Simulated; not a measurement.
**LiNbF6 (R-3):H_i (+1), local modes and isotope shifts**

Aim: the vibrational modes that H_i brings to LiNbF6 (R-3) at charge +1. Model: a cell of 64 host atoms with 1 H put in, relaxed beforehand.

Method: plane-wave PAW DFT, PBEsol; finite-displacement force constants among the atoms nearest to a defect, the others at rest.

**1. The structure**

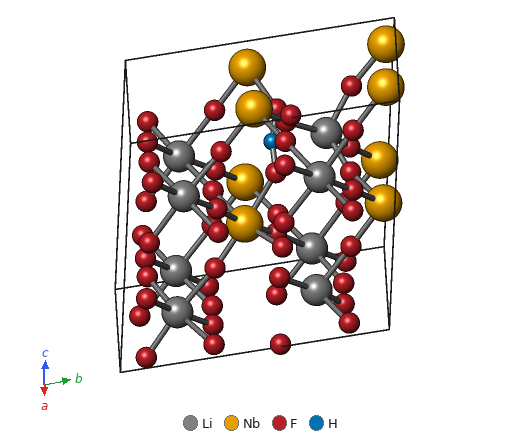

The starting structure, seen slightly off an axis (lithium grey, niobium orange, fluorine red, hydrogen blue). Bonds to atoms that aren't drawn are left out. Some periodic images of atoms are drawn too.

The cell holds 65 atoms: 8 Li, 8 Nb, 48 F and 1 H. Cell: a = 11.121 Å, b = 11.121 Å, c = 11.121 Å, α = 60.0°, β = 60.0°, γ = 60.0°. It derives from LiNbF6 (space group R-3). Nearest the centre at fractional (0.438, 0.532, 0.591): F30 at 1.00 Å, Nb58 at 1.12 Å, F48 at 1.92 Å, H65 at 1.96 Å, F12 at 2.04 Å, F55 at 2.14 Å, F21 at 2.32 Å, F35 at 2.96 Å. The cell carries charge +1.

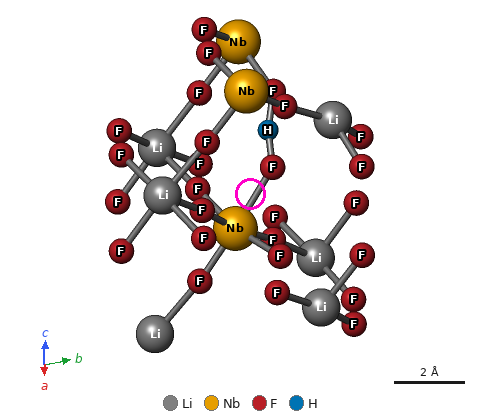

The atoms within 5 Å of the centre. A ring marks the centre wherever it is empty.

The cell's shortest repeat is 11.1 Å.

**2. Vibrational modes, charge +1**

Forces under small displacements give the force constants. A mode that lives on the defect needs only the atoms around it, at up to six displacements each.

The 8 atoms nearest to the defect's light atom are displaced in turn, the others stay at rest.

Contents of phon.qp1/input.yaml:

```yaml
crystal:
  lattice:
    - [5.55828316, 3.20907631, 9.08242326]
    - [-5.55828316, 3.20907631, 9.08242326]
    - [0.0, -6.41815253, 9.08242329]
  atoms:
    - { symbol: Li, position: [0.25884689, 0.24626495426, 0.24749624271] }
    - { symbol: Nb, position: [-0.00111946284, 0.00318083435, 0.00193743929] }
    - { symbol: F, position: [0.12281271369, 0.37850950195, 0.37317412321] }
    - { symbol: F, position: [0.37919931038, 0.38355688784, 0.11291391778] }
    - { symbol: F, position: [0.38768386905, 0.12538210258, 0.37182717097] }
    - { symbol: F, position: [0.38645347938, 0.11368647359, 0.12167032532] }
    - { symbol: F, position: [0.12647662346, 0.11966921071, 0.37793082902] }
    - { symbol: F, position: [0.12940665186, 0.37449499121, 0.1101032877] }
    - { symbol: Li, position: [0.25309286426, 0.23847109891, 0.74751962949] }
    - { symbol: Nb, position: [0.00538530073, -0.00093429495, 0.49953040079] }
    - { symbol: F, position: [0.12361372399, 0.36809359445, 0.87728418444] }
    - { symbol: F, position: [0.38369408912, 0.36730672534, 0.61969391467] }
    - { symbol: F, position: [0.38391830808, 0.11338501521, 0.88047340759] }
    - { symbol: F, position: [0.38115981999, 0.11851301355, 0.61904049918] }
    - { symbol: F, position: [0.12390661196, 0.11933128179, 0.87402461305] }
    - { symbol: F, position: [0.12248015819, 0.3799010217, 0.61451119265] }
    - { symbol: Li, position: [0.24763364059, 0.75189116838, 0.24736557596] }
    - { symbol: Nb, position: [0.00241231142, 0.48744245828, -0.0018554217] }
    - { symbol: F, position: [0.12760999457, 0.8757213978, 0.38123076747] }
    - { symbol: F, position: [0.38554904974, 0.87170188726, 0.12269010494] }
    - { symbol: F, position: [0.37535055528, 0.61208113921, 0.38650664285] }
    - { symbol: F, position: [0.37968698341, 0.62260433876, 0.1176755434] }
    - { symbol: F, position: [0.11797618736, 0.62316671884, 0.37238649821] }
    - { symbol: F, position: [0.12078194185, 0.88523698001, 0.12109680694] }
    - { symbol: Li, position: [0.25337307236, 0.78612564615, 0.74724259648] }
    - { symbol: Nb, position: [0.00042604022, 0.49885252874, 0.49467342214] }
    - { symbol: F, position: [0.11659074853, 0.87702972278, 0.88561090182] }
    - { symbol: F, position: [0.38982605216, 0.87896513731, 0.60892920249] }
    - { symbol: F, position: [0.38056426115, 0.6287225783, 0.87215797727] }
    - { symbol: F, position: [0.35434577513, 0.6004738943, 0.6453522875] }
    - { symbol: F, position: [0.15213631719, 0.59891608519, 0.85007620963] }
    - { symbol: F, position: [0.12597281852, 0.8803125455, 0.62268180963] }
    - { symbol: Li, position: [0.75334872667, 0.241402388, 0.24734468123] }
    - { symbol: Nb, position: [0.50596825675, -0.00686611361, 0.00032549069] }
    - { symbol: F, position: [0.63141676935, 0.37901196689, 0.37042508481] }
    - { symbol: F, position: [0.8745229364, 0.38037318224, 0.12444264064] }
    - { symbol: F, position: [0.88562919971, 0.11987382608, 0.37708868317] }
    - { symbol: F, position: [0.88180237067, 0.12867027045, 0.11764766123] }
    - { symbol: F, position: [0.62505770498, 0.12739505314, 0.37736700095] }
    - { symbol: F, position: [0.62089651768, 0.38134863789, 0.11775088696] }
    - { symbol: Li, position: [0.7533677456, 0.24605743405, 0.75314600485] }
    - { symbol: Nb, position: [0.50775854963, 0.00350884122, 0.49283794865] }
    - { symbol: F, position: [0.62066636973, 0.38273351271, 0.87419445948] }
    - { symbol: F, position: [0.88059762595, 0.37684899782, 0.61764955039] }
    - { symbol: F, position: [0.87806976189, 0.12230621297, 0.88165728987] }
    - { symbol: F, position: [0.88193669534, 0.12045708713, 0.61981687547] }
    - { symbol: F, position: [0.6257942404, 0.11520865195, 0.88023402831] }
    - { symbol: F, position: [0.61548298509, 0.37687899459, 0.62408661933] }
    - { symbol: Li, position: [0.75337407724, 0.75941364445, 0.24750371157] }
    - { symbol: Nb, position: [0.50112005984, 0.50325770034, -0.00466645491] }
    - { symbol: F, position: [0.63044656369, 0.88478637797, 0.37054837118] }
    - { symbol: F, position: [0.87789930488, 0.88316789605, 0.12579386136] }
    - { symbol: F, position: [0.8777184693, 0.61507842243, 0.37421549101] }
    - { symbol: F, position: [0.90888995031, 0.6279622993, 0.09169014738] }
    - { symbol: F, position: [0.59561800189, 0.62944667073, 0.40249943913] }
    - { symbol: F, position: [0.62863908999, 0.86880083442, 0.12090327529] }
    - { symbol: Li, position: [0.75304516142, 0.75193680032, 0.74184502058] }
    - { symbol: Nb, position: [0.50380452102, 0.48737743567, 0.49698157731] }
    - { symbol: F, position: [0.62777164231, 0.87338792763, 0.87822262908] }
    - { symbol: F, position: [0.88619348536, 0.87659805763, 0.62000737281] }
    - { symbol: F, position: [0.89237674255, 0.61467133274, 0.86942199404] }
    - { symbol: F, position: [0.87870532808, 0.62151040058, 0.6139146425] }
    - { symbol: F, position: [0.6242024397, 0.62184786551, 0.875741225] }
    - { symbol: F, position: [0.62662527291, 0.88269545465, 0.61505975938] }
    - { symbol: H, position: [0.25336044613, 0.58446908537, 0.74761703188] }
  host:
    repeats: [2, 2, 2]
    atoms:
      - { symbol: Li, position: [0.5, 0.5, 0.5] }
      - { symbol: Nb, position: [0.0, 0.0, 0.0] }
      # ... 6 more atoms of the perfect host
total_charge: 1
basis:
  ecutwfc: 420
  xc_grid: 2
hamiltonian:
  xc: pbesol
kpoints:
  mp_grid: { grid: [1, 1, 1] }
scf:
  occupations: { method: fermi_dirac, width: 0.01 }
  max_iter: 80
output: {}
checkpoint:
  read: "../qp1.relax_smeared.run"
  write: "../phon.qp1.run"
  compress: false
  write_wavefunctions: false
  write_every: 100000
phonons:
  supercell: [1, 1, 1]
  displaced_sites: [10, 11, 24, 28, 29, 30, 31, 64]
```

Run with:

```bash
dft run input.yaml --threads 4 --pin off --max-ram 7536MiB --backend cpu --events-out ev --progress --plain --runs-dir out
```

Numbers of over 12 decimals in the logs are rounded to 6 here.

The program printed:

```text
[... repeated set-up lines and file paths are left out, and long positions are rounded to six places ...]
Engine: dft, aarch64-unknown-linux-gnu
Pseudopotentials: kind: paw
Pseudopotential: Li, paw, valence charge 3, recommended cutoff 420 eV (normal), Li.paw
Pseudopotential: Nb, paw, valence charge 13, recommended cutoff 420 eV (normal), Nb.paw
Pseudopotential: F, paw, valence charge 7, recommended cutoff 420 eV (normal), F.paw
Pseudopotential: H, paw, valence charge 1, recommended cutoff 420 eV (normal), H.paw
Functional definition: PBEsol
  exchange = pbesol_x
  correlation = pbesol_c
Crystal: 65 atoms, lattice volume = 972.017 Å³
Basis set: ecut = 420 eV, 18907 PW (Γ), exchange–correlation on 150×150×150 points (8 copies of the dense FFT grid, shifted against one another)
Bands: 297, of which v1, the nominal top of the filled ones, is band 232 counted from 1 (231 counted from 0)
Symmetry: 1 space group operations
k-points: 1
Non-local potential: Li, projectors of the file, l = 0: 3, l = 1: 2, l = 2: 1
Non-local potential: Nb, projectors of the file, l = 0: 3, l = 1: 2, l = 2: 2, l = 3: 1
Non-local potential: F, projectors of the file, l = 0: 2, l = 1: 2, l = 2: 1
Non-local potential: H, projectors of the file, l = 0: 2, l = 1: 1
PAW form: soft (Blöchl's): semilocal exchange-correlation on the pseudo side does not see the compensation charge
PAW frozen core: Nb, regenerated for the run's functional, and the local potential with it (the file was generated under x = pbe(κ = 0.804, μ = 0.219515), c = pbe(β = 0.066725))
PAW frozen core: F, regenerated for the run's functional, and the local potential with it (the file was generated under x = pbe(κ = 0.804, μ = 0.219515), c = pbe(β = 0.066725))
PAW one-centre angular grid: Li, 110 points (default); XC on 64 Gauss nodes
PAW one-centre angular grid: Nb, 590 points (default); XC on 64 Gauss nodes
PAW one-centre angular grid: F, 110 points (default); XC on 64 Gauss nodes
PAW one-centre angular grid: H, 110 points (default); XC on 64 Gauss nodes
Initial density: read from a saved state, or passed on in memory by an earlier SCF of this step, an earlier step, the calling program or the single point that the run made first
Initial wavefunctions: those read from a saved state, or passed on in memory by an earlier step or the calling program
Functional: x = pbesol(κ = 0.804, μ = 0.123457), c = pbesol(β = 0.046)
iter 1 solved again at ethr=1.75e-11 eV; its pass at ethr=3.10e-3 eV (dr2=8.12e-8 eV) is discarded
SCF iter   1: F=—  HF=-76094.514095 eV  |F-HF|=—  |Δ(HF+E_count)|=         —  Δρ=1.90e-6  dr2=8.12e-8  ethr=1.75e-11  ⟨swp⟩=1.0  Hψ=826  notcnv=0
preconditioner: auto → Resta (q_TF=auto, 2.412 Å⁻¹)  ε∞=3.4  [insulator: Δε(μ)=4.777 eV  Ē_g=15.112 eV  σ=0.010 eV  W_gap=1.00  n_scr=258 (ndim 8)  ℏωp=23.3 eV  f_vac=0.287  D(μ)=0.00/eV (n_scr^D=0)  ε∞_Penn≈3.4]
SCF iter   2: F=—  HF=-76094.514095 eV  |F-HF|=—  |Δ(HF+E_count)|=   4.76e-9  Δρ=1.25e-6  dr2=4.30e-8  ethr=1.75e-11  ⟨swp⟩=1.0  Hψ=297  notcnv=0
SCF iter   3: F=—  HF=-76094.514095 eV  |F-HF|=—  |Δ(HF+E_count)|=   7.10e-9  Δρ=1.63e-6  dr2=2.13e-8  ethr=9.26e-12  ⟨swp⟩=2.0  Hψ=518  notcnv=0
SCF iter   4: F=—  HF=-76094.514095 eV  |F-HF|=—  |Δ(HF+E_count)|=   4.79e-9  Δρ=2.40e-7  dr2=3.53e-10  ethr=4.59e-12  ⟨swp⟩=2.0  Hψ=475  notcnv=0
SCF iter   5: F=—  HF=-76094.514095 eV  |F-HF|=—  |Δ(HF+E_count)|=  3.78e-10  Δρ=1.39e-7  dr2=1.42e-10  ethr=1.00e-12  ⟨swp⟩=5.0  Hψ=936  notcnv=0
SCF iter   6: F=-76094.514095 eV  HF=-76094.514095 eV  |F-HF|=1.46e-11  |Δ(HF+E_count)|=  1.46e-11  Δρ=4.58e-8  dr2=2.08e-11  ethr=1.00e-12  ⟨swp⟩=4.0  Hψ=892  notcnv=0
SCF 1 converged in 6 iterations: F = -76094.514095 eV  dr2 = 2.08e-11
[...]
SCF 2 converged in 10 iterations: F = -76094.514056 eV  dr2 = 1.97e-12
[...]
SCF 3 converged in 8 iterations: F = -76094.514051 eV  dr2 = 3.55e-12
[...]
SCF 9 converged in 8 iterations: F = -76094.514061 eV  dr2 = 3.93e-12
[...]
SCF 10 converged in 10 iterations: F = -76094.514078 eV  dr2 = 5.88e-13
[...]
SCF 11 converged in 9 iterations: F = -76094.514078 eV  dr2 = 3.93e-12
[...]
SCF 12 converged in 10 iterations: F = -76094.514066 eV  dr2 = 1.05e-12
[...]
SCF 13 converged in 8 iterations: F = -76094.514068 eV  dr2 = 4.71e-12
[...]
SCF 14 converged in 10 iterations: F = -76094.514076 eV  dr2 = 4.15e-12
[...]
SCF 45 converged in 9 iterations: F = -76094.514085 eV  dr2 = 5.36e-12
[...]
SCF 46 converged in 10 iterations: F = -76094.514041 eV  dr2 = 2.85e-12
[...]
SCF 47 converged in 8 iterations: F = -76094.514042 eV  dr2 = 3.76e-12
[...]
SCF 48 converged in 10 iterations: F = -76094.514062 eV  dr2 = 2.97e-12
[...]
SCF 49 converged in 8 iterations: F = -76094.514069 eV  dr2 = 4.27e-12
SCF converged after 6 iterations
Free energy (F): -76094.514095 eV
Harris-Foulkes:  -76094.514095 eV  (|F-HF|=1.46e-11)
Internal energy: -76094.514095 eV  (E = F + TS)
E sigma→0 (E₀):  -76094.514095 eV
Fermi energy:    1.577493 eV
--- Per-component energies (eV) ---
  E_band       = -5769.656597
  E_kinetic    = 13185.404173
  E_local      = -48825.728321  (includes V_loc(G=0)·N_el)
  E_nonlocal   = 4188.607758
  E_hartree    = 18213.203589
  E_xc         = -5234.912585
  E_vxc        = -6648.421021  (∫ρ·V_xc dr)
  E_paw        = -33572.412813  (= ΣΔE_a)
  E_vpaw       = -4096.023906  (= ΣTr[D̂ρ^β])
  E_aug_tail   = 0.097398  (compensation charges beyond the density's cutoff)
  E_ewald      = -24052.320211
  E_core_change = 3.546918  (= ΣΔE_core)
  E_smearing   = -0.000000  (= −TS)
  E_closure    = -0.000000  (closes the sum)
  E_deformation_potential = 9.707138  (in the stress; not in F)
  Σ components = -76094.514095   (vs F -76094.514095, Δ=0.00e0)
--- Forces (eV/Å), atoms counted from 1 ---
  atom   1  Li    -0.00013454     0.00003570    -0.00021113
  atom   2  Nb    -0.00034847    -0.00029098     0.00029638
  [... 9 atoms left out ...]
  atom  12  F      0.00105189    -0.00008098    -0.00139228
  [... 8 atoms left out ...]
  atom  21  F     -0.00080568    -0.00018085    -0.00024768
  [... 3 atoms left out ...]
  atom  25  Li    -0.00013405    -0.00030211    -0.00019475
  [... 4 atoms left out ...]
  atom  30  F      0.00041090     0.00001833    -0.00095034
  atom  31  F      0.00098549    -0.00055466    -0.00056423
  [... 3 atoms left out ...]
  atom  35  F      0.00124591    -0.00044471    -0.00117725
  [... 12 atoms left out ...]
  atom  48  F     -0.00025809    -0.00085773     0.00069723
  [... 6 atoms left out ...]
  atom  55  F      0.00012249    -0.00001317    -0.00019275
  [... 2 atoms left out ...]
  atom  58  Nb     0.00006227     0.00175963     0.00144039
  [... 6 atoms left out ...]
  atom  65  H     -0.00157963     0.00094319     0.00210948
  max |Σ_I F_I| component: 5.53e-6 eV/Å
--- Band table (eV) ---
  k-point 0: bands = ["-55.0061", "-55.0044", "-54.5259", "-54.5259", [... 289 left out ...] "12.3158", "12.3202", "12.3770", "12.4247"]
--- Phonons: 48 displaced members + reference (amplitude 0.0025 Å, Σ member SCF iterations 441) ---
  symmetry images taken by strict's conditions (phonons.symmetry_images: auto; settled by no image being taken that strict refuses)
  force constants formed among 8 of 65 sites (F 10, F 11, Li 24, F 28, F 29, F 30, F 31, H 64); the other 57 at rest. The modes move the named sites alone.
  the frequencies, the zero-point energy and the sums are of the block with the acoustic sum rule laid on its rows. Row sums over every site: 1.8e-4 eV/Å² at the most
  transpose residual: 2.6e-4 eV/Å²
  largest component of a force at the reference: 2.1e-3 eV/Å on a named site, 2.0e-3 eV/Å on a site at rest
  frequencies among the named sites at Γ of the cell (cm⁻¹): 99.28 141.00 147.44 161.03 182.66 182.87 184.75 185.99 192.45 192.60 224.38 262.18 280.65 329.00 351.89 428.45 538.92 547.57 575.65 597.91 689.91 962.40 1293.12 1575.56
  unstable modes among the named sites: 0
  frequencies as built, with no sum rule (cm⁻¹): 99.29 141.00 147.45 161.04 182.66 182.87 184.75 185.99 192.45 192.61 224.38 262.18 280.65 329.00 351.89 428.46 538.92 547.57 575.65 597.91 689.91 962.40 1293.12 1575.56
  zero-point energy: 0.640233 eV/cell   skipped modes (ω ≤ 0): 0
  not written: the harmonic force-constant file, the file of eigenvectors (these modes' are written with the force constants), the density of states and the dispersion, which are of every site
```

It took 5.5 min on 4 threads of Arm Neoverse V2, shared host; peak memory 1.3 GiB; 21 min of CPU time.

Reading the cycles: dr2 is the Hartree energy of the density residual (eV), the measure of convergence; HF is the Harris–Foulkes estimate of the energy, which meets the free energy F at convergence.

Frequencies (cm⁻¹): 99, 141, 147, 161, 183, 183, 185, 186, 192, 193, 224, 262, 281, 329, 352, 428, 539, 548, 576, 598, 690, 962, 1293, 1576.

The highest modes, neighbours within 0.3 cm⁻¹ together, with the atoms that hold the largest share of the mass-weighted motion:

```
mode (cm⁻¹)  modes  mostly on  share
       1576      1        H65   0.98
       1293      1        H65   0.95
        962      1        H65   0.96
        690      1  2 F atoms   0.96
        598      1  2 F atoms   0.99
        576      1  2 F atoms   0.98
        548      1  2 F atoms   0.98
        539      1  2 F atoms   0.99
        428      1       Li25   0.99
        352      1       Li25   0.96
        329      1  2 F atoms   0.94
        281      1  4 F atoms   0.96
```

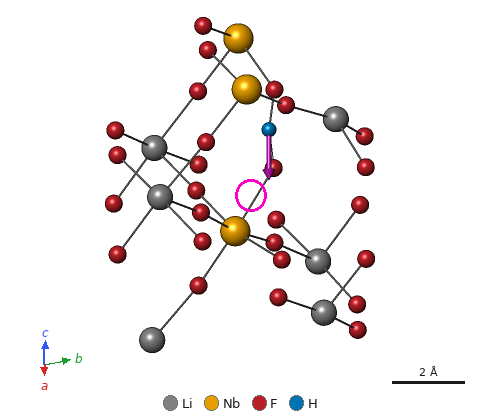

Displacements in the mode at 1576 cm⁻¹; arrows are exaggerated. A ring marks the centre wherever it is empty.

The same force constants with one atom's mass changed (harmonic; one of equivalent atoms and modes; a selection: the three modes with most weight on each atom were tried, and rows pass where the shift fits the atom's share). 0.113 u is the muon, whose zero-point motion makes the harmonic value poor.

```
atom  mass (u)  new mass (u)  mode (cm⁻¹)  with the new mass (cm⁻¹)  old over new
 H65     1.008         0.113         1576                      4662         0.338
 H65     1.008         0.113         1293                      3785         0.342
 H65     1.008         0.113          962                      2824         0.341
 H65     1.008         2.014         1576                      1124         1.401
 H65     1.008         2.014         1293                       939         1.378
 H65     1.008         2.014          962                       694         1.387
 H65     1.008         3.016         1576                       928         1.699
 H65     1.008         3.016         1293                       797         1.623
 H65     1.008         3.016          962                       581         1.656
Li25     6.940         6.015          428                       460         0.932
Li25     6.940         6.015          352                       377         0.933
Li25     6.940         6.015          262                       282         0.931
```

**3. Outcome**

- atoms displaced: 8
- highest modes: 1576, 1293, 962, 690 cm⁻¹
- highest mode lies on: H65, share 0.98

What this shows: The highest mode among the displaced atoms lies at 1576 cm⁻¹, with a share of 0.98 on H65. More than 3 % above the host's highest zone-centre mode (703 cm⁻¹, from a linear-response run of the host's unit cell, which may be at another functional or a lower cutoff, so it is good to some per cent) lie 1576 cm⁻¹ (H65), 1293 cm⁻¹ (H65), 962 cm⁻¹ (H65). A mode above the host's spectrum can't spread into the crystal, and holding atoms can only lower the highest mode, so that one is local unless the host has higher modes off the zone centre. In the relaxed cell the nearest neighbours of H65 are F30 at 1.14 Å, F31 at 1.14 Å and Li25 at 2.24 Å. Deuterium moves the 1576 cm⁻¹ mode to 1124 cm⁻¹, a ratio of 1.401 against √2 = 1.414 for a hydrogen on a fixed wall. These values are harmonic: anharmonicity lowers a free stretch of hydrogen by some per cent, and for hydrogen in a short hydrogen bond or a bridge it is much larger. Limits: harmonic modes at zero temperature, the far atoms held, one cell of 65 atoms sampled at the zone centre, and PBEsol's own bond lengths, which move frequencies by a few per cent.

[Logs are printed without paths, hosts, clocks, repeated set-up lines and the standing remarks that a program may print on its own settings, such as how far it seeks lower states.]

[Hosts, paths, dates, database ids (printed as entryN), source tags and the programs' standing remarks are cut or masked in the printed files.]

[For some hosts the program warned that the k-mesh of the response run may be too coarse for force constants and the static dielectric constant; such warnings are not shown here.]
